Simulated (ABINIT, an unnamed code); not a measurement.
# Quasiparticle gap of P2Ru (Pnnm) in ABINIT

Aim: the G0W0 gap of P2Ru (Pnnm) on LDA, step by step.

Main program and level: ABINIT 10.8.3; LDA and many-body steps on it, plane waves.

**1. Starting point**

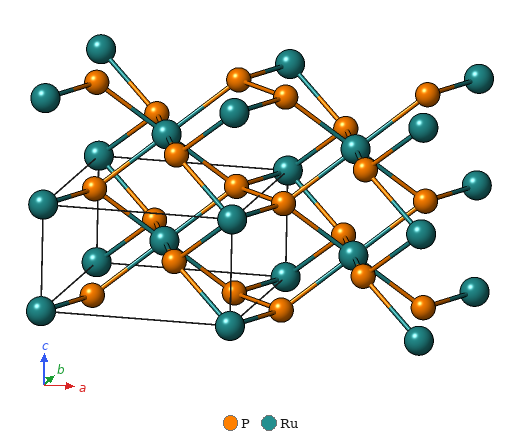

The cell as given, slightly off an axis (phosphorus orange, ruthenium teal). 2×1×2 cells are drawn. Some periodic images of atoms are drawn too.

The cell and positions come from the Crystallography Open Database and are kept as given unless a step says otherwise.

**2. Ground state**

This step: ABINIT 10.8.3; DFT, LDA, plane waves, norm-conserving pseudopotentials.

The ground-state density comes first.

File run.abi:

```
acell 3*1.0 Angstrom
rprim 
  5.116900000000 0.000000000000 0.000000000000
  0.000000000000 5.891500000000 0.000000000000
  0.000000000000 0.000000000000 2.870900000000
ntypat 2
znucl 15 44
natom 6
typat 1 1 1 1 2 2
xred 
  0.161700000000 0.372700000000 0.000000000000
  0.838300000000 0.627300000000 0.000000000000
  0.661700000000 0.127300000000 0.500000000000
  0.338300000000 0.872700000000 0.500000000000
  0.000000000000 0.000000000000 0.000000000000
  0.500000000000 0.500000000000 0.500000000000
pp_dirpath "pseudos"
pseudos "P.upf, Ru.upf"
ecut 40
ngkpt 4 4 8
nshiftk 1
shiftk 0 0 0
kptopt 1
chksymbreak 0
nband 33
occopt 1
tolvrs 1e-10
nstep 60
prtwf 0
optforces 0
optstress 0
indata_prefix "in"
outdata_prefix "out"
tmpdata_prefix "tmp"
```

Started as:

```console
> OMP_NUM_THREADS=1 mpirun -n 16 abinit run.abi > log
```

Numbers of over 12 decimals in the logs are rounded to 6 here.

Log:

```text
.Version 10.8.3 of ABINIT. v10.8.2 released Aug 2026.

 Symmetries : space group Pn n m (# 58); Bravais oP (primitive ortho.)
================================================================================
 Values of the parameters that define the memory need of the present run
     intxc =       0    ionmov =       0      iscf =       7    lmnmax =       6
     lnmax =       6     mgfft =      64  mpssoang =       3    mqgrid =    3170
     natom =       6  nloc_mem =       1    nspden =       1   nspinor =       1
    nsppol =       1      nsym =       8    n1xccc =    2501    ntypat =       2
    occopt =       1   xclevel =       1
-    mband =          33        mffmem =           1         mkmem =           3
       mpw =        7082          nfft =      122880          nkpt =          45
================================================================================
  Rough estimation (10% accuracy) of disk space for files :
================================================================================

--------------------------------------------------------------------------------
------------- Echo of variables that govern the present computation ------------
--------------------------------------------------------------------------------
 -outvars: echo values of preprocessed input variables --------
            acell      1.8897261259E+00  1.8897261259E+00  1.8897261259E+00 Bohr

      chksymbreak           0
             ecut      4.00000000E+01 Hartree
-          fftalg         312

              ixc       -1012
              kpt      0.00000000E+00  0.00000000E+00  0.00000000E+00
                       2.50000000E-01  0.00000000E+00  0.00000000E+00
                       5.00000000E-01  0.00000000E+00  0.00000000E+00
                       0.00000000E+00  2.50000000E-01  0.00000000E+00
                       2.50000000E-01  2.50000000E-01  0.00000000E+00
                       5.00000000E-01  2.50000000E-01  0.00000000E+00
                       0.00000000E+00  5.00000000E-01  0.00000000E+00
                       2.50000000E-01  5.00000000E-01  0.00000000E+00
                       5.00000000E-01  5.00000000E-01  0.00000000E+00
   [... 34 further rows ...]
                       2.50000000E-01  5.00000000E-01  5.00000000E-01
                       5.00000000E-01  5.00000000E-01  5.00000000E-01
         kptrlatt        4    0    0      0    4    0      0    0    8
          kptrlen      3.86781585E+01
P           mkmem           3
            natom           6
            nband          33
            ngfft          60      64      32
             nkpt          45
            nstep          60
             nsym           8
           ntypat           2
              occ      2.000000  2.000000  2.000000  2.000000  2.000000  2.000000
                       2.000000  2.000000  2.000000  2.000000  2.000000  2.000000
                       2.000000  2.000000  2.000000  2.000000  2.000000  2.000000
                       2.000000  2.000000  2.000000  2.000000  2.000000  2.000000
                       2.000000  2.000000  0.000000  0.000000  0.000000  0.000000
[...]
optforces           0
        optstress           0
            prtwf           0
            rprim      5.1169000000E+00  0.0000000000E+00  0.0000000000E+00
[...]
spgroup          58

           tolvrs      1.00000000E-10

             xred      1.6170000000E-01  3.7270000000E-01  0.0000000000E+00
[...]
znucl       15.00000   44.00000

================================================================================

 chkinp: Checking input parameters for consistency.

================================================================================
== DATASET  1 ==================================================================
-   mpi_nproc: 16, omp_nthreads: 1 (-1 if OMP is not activated)

--- !DatasetInfo
iteration_state: {dtset: 1, }
dimensions: {natom: 6, nkpt: 45, mband: 33, nsppol: 1, nspinor: 1, nspden: 1, mpw: 7082, }
cutoff_energies: {ecut:  40.0, pawecutdg:  -1.0, }
electrons: {nelect:   5.20000000E+01, charge:   0.00000000E+00, occopt:   1.00000000E+00, tsmear:   1.00000000E-02, }

 Real(R)+Recip(G) space primitive vectors, cartesian coordinates (Bohr,Bohr^-1):
 R(1)=  9.6695396  0.0000000  0.0000000  G(1)=  0.1034175  0.0000000  0.0000000
 R(2)=  0.0000000 11.1333215  0.0000000  G(2)=  0.0000000  0.0898205  0.0000000
 R(3)=  0.0000000  0.0000000  5.4252147  G(3)=  0.0000000  0.0000000  0.1843245
 Unit cell volume ucvol=  5.8404657E+02 bohr^3
 Angles (23,13,12)=  9.00000000E+01  9.00000000E+01  9.00000000E+01 degrees

 getcut: wavevector=  0.0000  0.0000  0.0000  ngfft=  60  64  32
         ecut(hartree)=     40.000   => boxcut(ratio)=   2.01911

--- Pseudopotential description ------------------------------------------------
- P Generated using ONCVPSP code by D. R. Hamann
- 15.00000   5.00000  180309                  znucl, zion, pspdat
12 -1012 2 -1 1298                            pspcod,pspxc,lmax,lloc,mmax
     nproj     2     2     2
  pspatm : epsatm=    7.03163270
         --- l  ekb(1:nproj) -->
[...]
pspatm: atomic psp has been read  and splines computed

- Ru Generated using ONCVPSP code by D. R. Hamann
- 44.00000  16.00000  180309                  znucl, zion, pspdat
12 -1012 2 -1 1548                            pspcod,pspxc,lmax,lloc,mmax
     nproj     2     2     2
  pspatm : epsatm=   20.30498890
         --- l  ekb(1:nproj) -->
[...]
pspatm: atomic psp has been read  and splines computed

   3.57429845E+03                                ecore*ucvol(ha*bohr**3)
--------------------------------------------------------------------------------

_setup2: Arith. and geom. avg. npw (full set) are    7057.367    7057.361

================================================================================

--- !BeginCycle
iteration_state: {dtset: 1, }
solver: {iscf: 7, nstep: 60, nline: 4, wfoptalg: 0, }
tolerances: {tolvrs: 1.00E-10, }

     iter   Etot(hartree)      deltaE(h)  residm     vres2
 ETOT  1  -229.69447762610    -2.297E+02 9.023E-02 1.502E+03
 ETOT  2  -228.20661090500     1.488E+00 6.776E-02 1.113E+04
 ETOT  3  -230.20997366728    -2.003E+00 7.383E-03 1.758E+02
 ETOT  4  -230.24010816391    -3.013E-02 5.804E-03 2.348E+00
 ETOT  5  -230.24037744924    -2.693E-04 1.028E-03 9.686E-01
 ETOT  6  -230.24052638893    -1.489E-04 8.248E-04 2.054E-02
 ETOT  7  -230.24053100110    -4.612E-06 5.496E-04 2.063E-04
 ETOT  8  -230.24053102460    -2.350E-08 1.286E-03 3.393E-05
 ETOT  9  -230.24053102955    -4.951E-09 7.647E-04 4.250E-07
 ETOT 10  -230.24053102962    -6.821E-11 1.466E-03 2.076E-09
 ETOT 11  -230.24053102962    -2.984E-12 6.276E-04 3.102E-10
 ETOT 12  -230.24053102962     4.064E-12 1.011E-03 4.278E-13

 At SCF step   12       vres2   =  4.28E-13 < tolvrs=  1.00E-10 =>converged.

--- !ResultsGS
iteration_state: {dtset: 1, }
comment   : Summary of ground state results
lattice_vectors:
- [  9.6695396,   0.0000000,   0.0000000, ]
- [  0.0000000,  11.1333215,   0.0000000, ]
- [  0.0000000,   0.0000000,   5.4252147, ]
lattice_lengths: [   9.66954,   11.13332,    5.42521, ]
lattice_angles: [ 90.000,  90.000,  90.000, ] # degrees, (23, 13, 12)
lattice_volume:   5.8404657E+02
convergence: {deltae:  4.064E-12, res2:  4.278E-13, residm:  1.011E-03, diffor:  0.000E+00, }
etotal    :  -2.30240531E+02
entropy   :   0.00000000E+00
fermie    :   3.85960023E-01
cartesian_stress_tensor: null
pressure_GPa: null
xred      :
- [  1.6170E-01,   3.7270E-01,   0.0000E+00,  P]
- [  8.3830E-01,   6.2730E-01,   0.0000E+00,  P]
- [  6.6170E-01,   1.2730E-01,   5.0000E-01,  P]
- [  3.3830E-01,   8.7270E-01,   5.0000E-01,  P]
- [  0.0000E+00,   0.0000E+00,   0.0000E+00, Ru]
- [  5.0000E-01,   5.0000E-01,   5.0000E-01, Ru]
cartesian_forces: null
force_length_stats: {min: null, max: null, mean: null, }

 Integrated electronic density in atomic spheres:
 ------------------------------------------------
 Atom  Sphere_radius  Integrated_density
[...]
================================================================================

 ----iterations are completed or convergence reached----

 Mean square residual over all n,k,spin=   12.066E-07; max=  10.114E-04
 reduced coordinates (array xred) for    6 atoms
[...]
0.838300000000      0.627300000000      0.000000000000
       0.661700000000      0.127300000000      0.500000000000
       0.338300000000      0.872700000000      0.500000000000
       0.000000000000      0.000000000000      0.000000000000
       0.500000000000      0.500000000000      0.500000000000
 rms dE/dt=  0.0000E+00; max dE/dt=  0.0000E+00; dE/dt below (all hartree)
    1       0.000000000000      0.000000000000      0.000000000000
    2       0.000000000000      0.000000000000      0.000000000000
    3       0.000000000000      0.000000000000      0.000000000000
    4       0.000000000000      0.000000000000      0.000000000000
    5       0.000000000000      0.000000000000      0.000000000000
    6       0.000000000000      0.000000000000      0.000000000000

 cartesian coordinates (angstrom) at end:
    1      0.827403     2.195762     0.000000
    2      4.289497     3.695738     0.000000
    3      3.385853     0.749988     1.435450
    4      1.731047     5.141512     1.435450
    5      0.000000     0.000000     0.000000
    6      2.558450     2.945750     1.435450
 length scales=  1.889726125908  1.889726125908  1.889726125908 bohr
              =  1.000000000000  1.000000000000  1.000000000000 angstroms
 prteigrs : about to open file out_EIG
 Fermi (or HOMO) energy (hartree) =   0.38596   Average Vxc (hartree)=  -0.45214
 Eigenvalues (hartree) for nkpt=  45  k points:
 kpt#   1, nband= 33, wtk=  0.00781, kpt=  0.0000  0.0000  0.0000 (reduced coord)
  -2.26663   -2.26661   -1.17258   -1.17244   -1.16671   -1.16667   -1.16095   -1.16069
  -0.12940   -0.05983    0.02919    0.05055    0.14242    0.18296    0.20205    0.23405
   0.24857    0.27797    0.27806    0.30030    0.30917    0.31183    0.34143    0.35529
   0.36643    0.37620    0.44352    0.49904    0.51290    0.53157    0.55938    0.60069
   0.62831
 prteigrs : prtvol=0 or 1, do not print more k-points.

--- !EnergyTerms
iteration_state     : {dtset: 1, }
comment             : Components of total free energy in Hartree
kinetic             :  7.56357490508396E+01
hartree             :  5.42712203058023E+01
xc                  : -4.24696117696093E+01
Ewald energy        : -1.61580760231594E+02
psp_core            :  6.11988601609531E+00
local_psp           : -1.81502982930569E+02
non_local_psp       :  1.92859685294177E+01
total_energy        : -2.30240531029617E+02
total_energy_eV     : -6.26516401932669E+03
band_energy         : -1.53639148955567E+01

== END DATASET(S) ==============================================================
================================================================================

 -outvars: echo values of variables after computation  --------
           etotal     -2.3024053103E+02
            nband          33
             nkpt          45
          spgroup          58
 [... the other variables as echoed above ...]

 Calculation completed.
```

The job ended after 28 s (16 MPI ranks of Arm Neoverse V2, shared host; peak memory 1.4 GiB).

Numbers from this step:

* total energy: -6265.1640 eV
* gap: 0.4607 eV
* k of the valence top: 0, 0.5, 0.5
* k of the conduction bottom: 0, 0, 0.25
* least direct gap: 0.9486 eV

The gap is indirect, with the least direct gap 0.49 eV higher.

[end of part 1 of 3]

[Paths, hosts, dates, memory and timing lines, banners, echoed tables and standing remarks are left out of the program output.]

[Logs are printed without paths, hosts, clocks, repeated set-up lines and the standing remarks that a program may print on its own settings, such as how far it seeks lower states.]

[Runs of the session that timed out or met a known fault of the program may be left out.]

[Hosts, paths, dates, database ids (printed as entryN), source tags and the programs' standing remarks are cut or masked in the printed files.]

[G0W0 gaps are taken among the corrected bands and points alone; a level outside them can change the order at an edge.]

[Where the unnamed code stands beside ABINIT at settings called matched, ABINIT's density can come from a denser mesh and the files from another edition; pairs whose starting gaps differed by over 0.03 eV were left out, so agreement reads better than it is.]
